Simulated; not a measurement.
## Run report: Si3H8O, geometry relaxation

The run: geometry relaxation of Si3H8O. Method and program: RKS PBE0-D4/def2-SVP.

The input holds or restrains some coordinates. Figures and captions count atoms from 1; the log counts them from 0 in places.

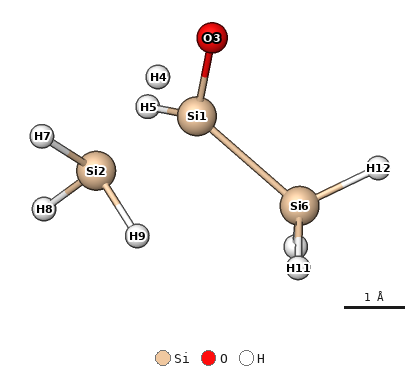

Figure 1. The input geometry (ball-and-stick view, seen at a tilt; atoms are numbered from 1 in the order of the input). Bond lengths as drawn: H–Si 1.46 to 1.47 Å, O–Si 1.59 Å and Si–Si 2.31 Å.

The input
```yaml
crystal:
  periodic: [false, false, false]
  atoms:
    - {symbol: Si, position_ang: [-0.462300, 0.904000, 0.015800]}
    - {symbol: Si, position_ang: [1.721800, -0.049700, -0.893200]}
    - {symbol: O, position_ang: [-0.985600, 1.311000, -1.424300]}
    - {symbol: H, position_ang: [0.208400, 0.791400, -1.651500]}
    - {symbol: H, position_ang: [0.016800, 2.008900, 0.861900]}
    - {symbol: Si, position_ang: [-1.599300, -0.707000, 1.213300]}
    - {symbol: H, position_ang: [2.553100, 0.180900, -2.077900]}
    - {symbol: H, position_ang: [2.562500, 0.354100, 0.233900]}
    - {symbol: H, position_ang: [1.584900, -1.503300, -0.778500]}
    - {symbol: H, position_ang: [-1.551300, -0.473000, 2.661600]}
    - {symbol: H, position_ang: [-1.029700, -2.039800, 0.980600]}
    - {symbol: H, position_ang: [-3.019300, -0.777400, 0.858300]}
basis:
  gaussian: {orbitals: def2-SVP}
hamiltonian: {xc: pbe0, dispersion: d4}
relax: {f_tol: 0.04, max_steps: 150, escape_saddle: false, constraints: [{distance: [1, 3]}, {distance: [0, 1]}, {distance: [2, 3]}]}
```

Launched with:
```bash
dft run in.yaml --threads 4 --pin off --events-out ev --progress --plain --max-ram 9574MiB
```

What the program printed
```
Functional definition: PBE0
  name "PBE0"
  cite "Adamo & Barone, J. Chem. Phys. 110, 6158 (1999) doi:10.1063/1.478522"
  cite "Perdew, Burke & Ernzerhof, Phys. Rev. Lett. 77, 3865 (1996) doi:10.1103/PhysRevLett.77.3865"
  parent pbe
  parameter a = 0.25
  parameter kappa = 0.804
  parameter beta = 0.06672455060314922
  exchange = (1 - a)*pbe_x(kappa = kappa, mu = beta*pi^2/3) + a*exact_x
  correlation = pbe_c(beta = beta)
1101 factors; integrals over basis functions are off by at most 5.1e-4 eV
mean field evaluation 1: about -25780.9725 eV, gradient 5.3e1 eV
mean field evaluation 2: about -25732.1940 eV, gradient 1.5e2 eV
mean field evaluation 4: about -25786.2607 eV, gradient 5.1e0 eV
mean field evaluation 8: about -25786.3476 eV, gradient 8.5e-2 eV
mean field evaluation 16: about -25786.3476 eV, gradient 1.0e-5 eV
mean field -25786.34762294 eV, -947.6307965290 hartree, gradient 1.0e-5 eV, S^2 0.000000; 0 other end points of the search recorded, 0 dependent functions left out
the calculation of the forces begins
reference -25786.34765333 eV, -947.6307976458 hartree; 29, 29 occupied and 79, 79 virtual orbitals, 1101 factors
relax step   1: F+E_penalty+E_count = -25786.58636506 eV  Δ(F+E_penalty+E_count) = +0.000e0 eV  max|allowed force component| = 2.567e0 eV/Å  Δτ_max = 0.0000 Å  (26 SCF iters, accepted)
  distance Si 1 - H 3 held at 1.890198 Å   reaction = -1.5055e0 eV/Å
  distance Si 0 - Si 1 held at 2.550709 Å   reaction = +1.1409e0 eV/Å
  distance O 2 - H 3 held at 1.321832 Å   reaction = +2.2326e0 eV/Å
these checks for a lower state are left out or cut short: starts, cluster_reference, orbital_swaps, neighbouring_geometries, increment
1101 factors; integrals over basis functions are off by at most 5.4e-4 eV
mean field -25786.66915056 eV, -947.6426124511 hartree, gradient 7.3e-6 eV, S^2 0.000000; 0 other end points of the search recorded, 0 dependent functions left out
[... from here on the field's lines of each further geometry are left out, up to the last ...]
relax step   2: F+E_penalty+E_count = -25786.90804678 eV  Δ(F+E_penalty+E_count) = -3.217e-1 eV  max|allowed force component| = 1.387e0 eV/Å  Δτ_max = 0.1959 Å  (29 SCF iters, accepted)
relax step   3: F+E_penalty+E_count = -25787.01152023 eV  Δ(F+E_penalty+E_count) = -1.035e-1 eV  max|allowed force component| = 8.018e-1 eV/Å  Δτ_max = 0.1950 Å  (28 SCF iters, accepted)
relax step   4: F+E_penalty+E_count = -25787.08044574 eV  Δ(F+E_penalty+E_count) = -6.893e-2 eV  max|allowed force component| = 4.748e-1 eV/Å  Δτ_max = 0.1886 Å  (28 SCF iters, accepted)
relax step   5: F+E_penalty+E_count = -25787.18192572 eV  Δ(F+E_penalty+E_count) = -1.015e-1 eV  max|allowed force component| = 7.728e-1 eV/Å  Δτ_max = 0.1957 Å  (27 SCF iters, accepted)
relax step   6: F+E_penalty+E_count = -25787.30933211 eV  Δ(F+E_penalty+E_count) = -1.274e-1 eV  max|allowed force component| = 1.228e0 eV/Å  Δτ_max = 0.1904 Å  (26 SCF iters, accepted)
relax step   7: F+E_penalty+E_count = -25787.37913709 eV  Δ(F+E_penalty+E_count) = -6.980e-2 eV  max|allowed force component| = 8.191e-1 eV/Å  Δτ_max = 0.0969 Å  (26 SCF iters, accepted)
relax step   8: F+E_penalty+E_count = -25787.40699855 eV  Δ(F+E_penalty+E_count) = -2.786e-2 eV  max|allowed force component| = 5.529e-1 eV/Å  Δτ_max = 0.1178 Å  (27 SCF iters, accepted)
relax step   9: F+E_penalty+E_count = -25787.41369138 eV  Δ(F+E_penalty+E_count) = -6.693e-3 eV  max|allowed force component| = 1.162e-1 eV/Å  Δτ_max = 0.1198 Å  (23 SCF iters, accepted)
the calculation of the forces begins
reference -25787.17901691 eV, -947.6613496939 hartree; 29, 29 occupied and 79, 79 virtual orbitals, 1101 factors
relax step  10: F+E_penalty+E_count = -25787.42064973 eV  Δ(F+E_penalty+E_count) = -6.958e-3 eV  max|allowed force component| = 3.030e-2 eV/Å  Δτ_max = 0.0798 Å  (23 SCF iters, accepted)
  distance Si 1 - H 3 held at 1.890198 Å   reaction = -1.3577e0 eV/Å
  distance Si 0 - Si 1 held at 2.550709 Å   reaction = +1.5246e0 eV/Å
  distance O 2 - H 3 held at 1.321832 Å   reaction = +3.2366e0 eV/Å
```

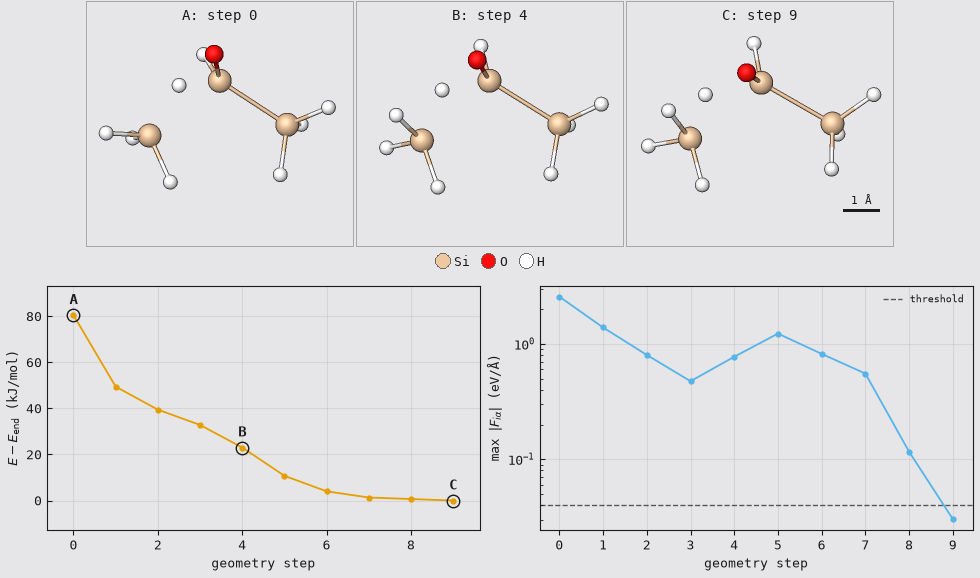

Figure 2. Frames of the restrained relaxation (ball-and-stick view, seen at a tilt) above the curves, on which the letters mark them (the first geometry is step 0 here and step 1 in the log).

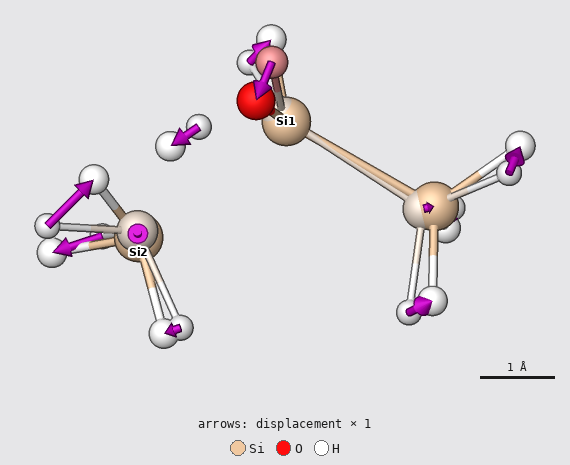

Figure 3. Start (faint) and end (solid) with the displacements as pink arrows, at true length (ball-and-stick view, seen at a tilt). The two geometries are laid on each other by the best rigid fit. Over 9 geometry steps the energy falls by 80.5 kJ/mol. The largest force component goes from 2.6 to 0.03 eV/Å. H7 moves most after the best rigid fit: 0.89 Å. Largest moves by element: H 0.89 Å, O 0.58 Å, Si 0.41 Å. Among the contacts that change: Si2–H7 1.466 → 1.556 Å, Si1–O3 1.585 → 1.651 Å, Si1–Si6 2.307 → 2.343 Å, Si2–H8 1.463 → 1.499 Å. Among the angles that change: H7–Si2–H9 105.8° → 101.4°, H8–Si2–H9 105.5° → 108.7°, Si1–Si6–H10 112.6° → 109.6°. (Atoms are counted from 1 in the order of the input.)

```
1101 factors; integrals over basis functions are off by at most 1.5e-3 eV
mean field -25787.17898605 eV, -947.6613485596 hartree, gradient 2.2e-5 eV, S^2 0.000000; 1 other end points of the search recorded, 0 dependent functions left out
the calculation of the forces begins
reference -25787.17901691 eV, -947.6613496939 hartree; 29, 29 occupied and 79, 79 virtual orbitals, 1101 factors
Total energy: -25787.42068060 eV, -947.6702306704 hartree
Atom 0 at    -0.471244     0.848963     0.067267 Å, force     1.412673    -0.549678    -0.305095 eV/Å
Atom 1 at     1.853658    -0.037652    -0.493861 Å, force    -0.502271     0.030608     1.248708 eV/Å
Atom 2 at    -0.644782     0.851727    -1.574946 Å, force     3.150607    -0.474684    -0.511176 eV/Å
Atom 3 at     0.646730     0.652907    -1.774213 Å, force    -4.035564     0.984891    -0.409959 eV/Å
Atom 4 at    -0.409364     2.173166     0.765987 Å, force    -0.007372     0.004266    -0.014916 eV/Å
Atom 5 at    -1.749897    -0.719340     1.248004 Å, force    -0.018826     0.010317    -0.026730 eV/Å
Atom 6 at     1.779361     0.580991    -1.919342 Å, force    -0.003769     0.005368     0.005599 eV/Å
Atom 7 at     3.228797     0.334736    -0.028461 Å, force     0.000157    -0.000494    -0.008452 eV/Å
Atom 8 at     1.831285    -1.500198    -0.804497 Å, force     0.000088    -0.003438     0.010490 eV/Å
Atom 9 at    -1.372428    -0.686846     2.695713 Å, force     0.009551     0.000882    -0.004971 eV/Å
Atom 10 at    -1.483543    -2.083307     0.698491 Å, force    -0.002789    -0.001671     0.004905 eV/Å
Atom 11 at    -3.208573    -0.415047     1.119858 Å, force    -0.002486    -0.006368     0.011595 eV/Å
Dipole moment:     0.364619    -0.080427     0.247493 e Å
```

Trajectory as extended XYZ (Å, eV, eV/Å), 9 of the 10 frames kept, from step=1 to step=10
```
12
Properties=species:S:1:pos:R:3:forces:R:3 step=1 energy=-25786.58636
Si   -0.4623    0.9040    0.0158    1.4277  -0.3370   0.7424
Si    1.7218   -0.0497   -0.8932    0.0866  -0.5744   1.1769
O    -0.9856    1.3110   -1.4243    1.4000  -0.4680  -2.9508
H     0.2084    0.7914   -1.6515   -3.3853   1.5998   0.4138
H     0.0168    2.0089    0.8619    0.1861   0.2757   0.4511
Si   -1.5993   -0.7070    1.2133    0.0132  -0.3836   0.3298
H     2.5531    0.1809   -2.0779   -0.0169   0.4138  -0.7027
H     2.5625    0.3541    0.2339    0.4932   0.2425   0.5644
H     1.5849   -1.5033   -0.7785   -0.0930  -0.6690  -0.0368
H    -1.5513   -0.4730    2.6616    0.1426   0.2080   0.5338
H    -1.0297   -2.0398    0.9806    0.2781  -0.4553  -0.1824
H    -3.0193   -0.7774    0.8583   -0.5322   0.1475  -0.3395
12
Properties=species:S:1:pos:R:3:forces:R:3 step=2 energy=-25786.90805
Si   -0.4862    0.9453   -0.0192    1.2039  -0.7543   0.8652
Si    1.7004   -0.1051   -0.8078    0.4574  -0.2403   0.7876
O    -0.9670    1.3117   -1.5138    1.9883  -0.7243  -1.5647
H     0.2415    0.7857   -1.6147   -3.3529   1.5717  -0.1893
H     0.0009    2.0423    0.8671   -0.0508   0.1363   0.0674
Si   -1.5773   -0.7359    1.2280   -0.0764   0.1365  -0.0848
H     2.3838    0.2767   -2.1007   -0.3010   0.0712   0.0918
H     2.6124    0.3293    0.2918    0.1562  -0.0077   0.0412
H     1.5833   -1.5896   -0.7699   -0.0257  -0.0979  -0.0628
H    -1.5000   -0.4533    2.6880    0.0367   0.0233   0.1013
H    -0.9864   -2.0732    0.9525    0.0634  -0.0877  -0.0512
H    -3.0054   -0.7338    0.7989   -0.0990  -0.0268  -0.0018
12
Properties=species:S:1:pos:R:3:forces:R:3 step=3 energy=-25787.01152
Si   -0.4694    0.9517   -0.0224    0.7879  -0.6091   0.5931
Si    1.7290   -0.1275   -0.7355    0.3756  -0.0217   0.6464
O    -0.9259    1.2763   -1.5681    2.7928  -1.1669  -0.4318
H     0.2835    0.7431   -1.5873   -3.5623   1.7655  -0.7571
H    -0.0650    2.0911    0.8727   -0.0735  -0.0069  -0.1322
Si   -1.6012   -0.7197    1.2195   -0.0761   0.1122  -0.1177
H     2.2123    0.3695   -2.1048   -0.2502  -0.1386   0.4431
H     2.7537    0.2747    0.2980   -0.0763  -0.0913  -0.2363
H     1.6052   -1.6233   -0.7923    0.0126   0.1639  -0.0312
H    -1.4876   -0.4418    2.6872    0.0120  -0.0276  -0.0488
H    -0.9866   -2.0499    0.9131   -0.0329   0.0234   0.0201
H    -3.0479   -0.7440    0.8199    0.0903  -0.0029   0.0523
12
Properties=species:S:1:pos:R:3:forces:R:3 step=4 energy=-25787.08045
Si   -0.4694    0.9380   -0.0108    0.8034  -0.4645   0.2081
Si    1.7538   -0.1271   -0.6655    0.1782   0.0650   0.8113
O    -0.8751    1.2407   -1.5992    3.4257  -1.4920   0.2540
H     0.3434    0.7287   -1.5881   -3.8747   1.9314  -1.0835
H    -0.1299    2.1201    0.8575   -0.0974  -0.0558  -0.1234
Si   -1.6272   -0.7182    1.2099   -0.0658   0.0655  -0.0692
H     2.0395    0.4327   -2.0638   -0.1106  -0.1559   0.3214
H     2.9188    0.2361    0.2372   -0.2727  -0.0657  -0.2982
H     1.6358   -1.6178   -0.7922    0.0133   0.1435  -0.0207
H    -1.4775   -0.4480    2.6763   -0.0117  -0.0149  -0.0499
H    -1.0339   -2.0594    0.9039   -0.0401   0.0483  -0.0075
H    -3.0783   -0.7257    0.8348    0.0525  -0.0050   0.0577
12
Properties=species:S:1:pos:R:3:forces:R:3 step=5 energy=-25787.18193
Si   -0.4507    0.9123    0.0241    0.6917  -0.2284  -0.3207
Si    1.7864   -0.1393   -0.6048   -0.0054   0.2222   1.1797
O    -0.7867    1.1860   -1.6044    4.0062  -1.5550   0.7307
H     0.4601    0.7472   -1.6186   -4.2077   1.8730  -1.2728
H    -0.2587    2.1524    0.8633    0.0272  -0.1656  -0.1252
Si   -1.6680   -0.7107    1.2055    0.0198  -0.0268  -0.0315
H     1.8491    0.4552   -2.0244   -0.0099  -0.0990   0.2329
H     3.0709    0.2317    0.1393   -0.4602  -0.1106  -0.4046
H     1.6915   -1.6217   -0.7957    0.0117   0.0984  -0.0061
H    -1.4711   -0.4583    2.6689   -0.0153  -0.0307  -0.0181
H    -1.0955   -2.0517    0.8657   -0.0616  -0.0030   0.0179
H    -3.1272   -0.7031    0.8812    0.0032   0.0256   0.0178
12
Properties=species:S:1:pos:R:3:forces:R:3 step=7 energy=-25787.37914
Si   -0.4634    0.9048    0.0875    1.0327  -0.4248  -0.8601
Si    1.8010   -0.1120   -0.4997   -0.0085   0.1623   1.1126
O    -0.6459    1.0389   -1.5693    3.1609  -0.9239   0.4277
H     0.6223    0.7036   -1.7319   -3.9048   1.3675  -0.6123
H    -0.3861    2.1867    0.8709    0.0844  -0.0890  -0.0776
Si   -1.7223   -0.7090    1.2269   -0.0064  -0.0636  -0.0260
H     1.7036    0.5049   -1.9296    0.1477  -0.0425   0.0242
H     3.2179    0.2649   -0.0843   -0.4062  -0.0983  -0.0742
H     1.7828   -1.5792   -0.8181   -0.0587   0.0978   0.0744
H    -1.4921   -0.5311    2.6978   -0.0101  -0.0288  -0.0426
H    -1.2315   -2.0632    0.8140   -0.0542   0.0263   0.0323
H    -3.1863   -0.6091    0.9358    0.0232   0.0170   0.0216
12
Properties=species:S:1:pos:R:3:forces:R:3 step=8 energy=-25787.40700
Si   -0.4648    0.8737    0.0829    1.4667  -0.5971   0.1170
Si    1.8307   -0.0631   -0.5164   -0.5420   0.0231   1.3995
O    -0.6386    0.9245   -1.5422    2.9293  -0.5251  -1.1053
H     0.6439    0.7025   -1.7727   -3.9834   1.0269  -0.2760
H    -0.3728    2.1872    0.7936   -0.0125   0.0168   0.0573
Si   -1.7344   -0.7195    1.2542    0.0126   0.0333  -0.0751
H     1.7479    0.5681   -1.9340    0.0841   0.0324  -0.0494
H     3.2118    0.2670   -0.0464    0.0653   0.0225  -0.0443
H     1.7716   -1.5219   -0.8280   -0.0021  -0.0417  -0.0371
H    -1.4706   -0.6052    2.7236    0.0016   0.0095  -0.0251
H    -1.3296   -2.0827    0.7911   -0.0198   0.0014   0.0064
H    -3.1951   -0.5306    0.9943    0.0001  -0.0019   0.0321
12
Properties=species:S:1:pos:R:3:forces:R:3 step=9 energy=-25787.41369
Si   -0.4616    0.8713    0.0888    1.2526  -0.4763  -0.3184
Si    1.8546   -0.0344   -0.4778   -0.4422   0.0021   1.0312
O    -0.6513    0.8773   -1.5500    3.1810  -0.6277  -0.5155
H     0.6327    0.6384   -1.7534   -3.9459   1.1052  -0.4500
H    -0.4116    2.2004    0.7761    0.0253   0.0004   0.0269
Si   -1.7473   -0.7123    1.2385    0.0053  -0.0480   0.0416
H     1.7662    0.5649   -1.9158   -0.0597   0.0031   0.0659
H     3.2635    0.2935   -0.0873   -0.0201   0.0408   0.0750
H     1.7974   -1.4956   -0.7923   -0.0227  -0.0219   0.0501
H    -1.4171   -0.6629    2.6976    0.0097  -0.0117  -0.0025
H    -1.4107   -2.0681    0.7041   -0.0160   0.0073   0.0140
H    -3.2149   -0.4723    1.0716    0.0327   0.0267  -0.0183
12
Properties=species:S:1:pos:R:3:forces:R:3 step=10 energy=-25787.42065
Si   -0.4712    0.8490    0.0673    1.4127  -0.5497  -0.3051
Si    1.8537   -0.0377   -0.4939   -0.5023   0.0306   1.2487
O    -0.6448    0.8517   -1.5749    3.1506  -0.4747  -0.5112
H     0.6467    0.6529   -1.7742   -4.0356   0.9849  -0.4100
H    -0.4094    2.1732    0.7660   -0.0074   0.0043  -0.0149
Si   -1.7499   -0.7193    1.2480   -0.0188   0.0103  -0.0267
H     1.7794    0.5810   -1.9193   -0.0038   0.0054   0.0056
H     3.2288    0.3347   -0.0285    0.0002  -0.0005  -0.0085
H     1.8313   -1.5002   -0.8045    0.0001  -0.0034   0.0105
H    -1.3724   -0.6868    2.6957    0.0096   0.0009  -0.0050
H    -1.4835   -2.0833    0.6985   -0.0028  -0.0017   0.0049
H    -3.2086   -0.4150    1.1199   -0.0025  -0.0064   0.0116
```

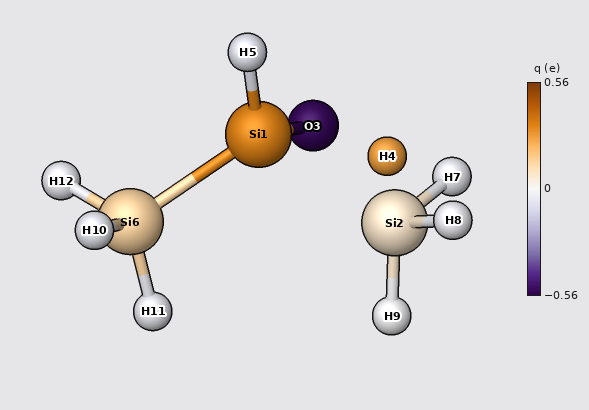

Figure 4. Mulliken charges, as the colour of each atom (ball-and-stick view, seen at a tilt; atoms are numbered from 1 in the order of the input). By element: Si +0.07 to +0.33, O −0.53 and H −0.06 to +0.27 e.

Results in brief

| quantity | value |
| --- | --- |
| outcome | converged under the restraints of the input |
| total energy | −25787.4207 eV |
| mean-field energy | −25787.1790 eV |
| dispersion energy | −0.2417 eV |
| SCF solution under orbital rotations | stable |
| largest force (length of the vector) at the end, held atoms and coordinates included | 4.174 eV/Å |
| dipole moment | 2.15 D |
| hardware | 4 threads of Arm Neoverse V2, 23 GiB of memory available, shared host |
| wall time | 15 s (CPU time 53 s) |
| peak memory | 0.25 GiB |
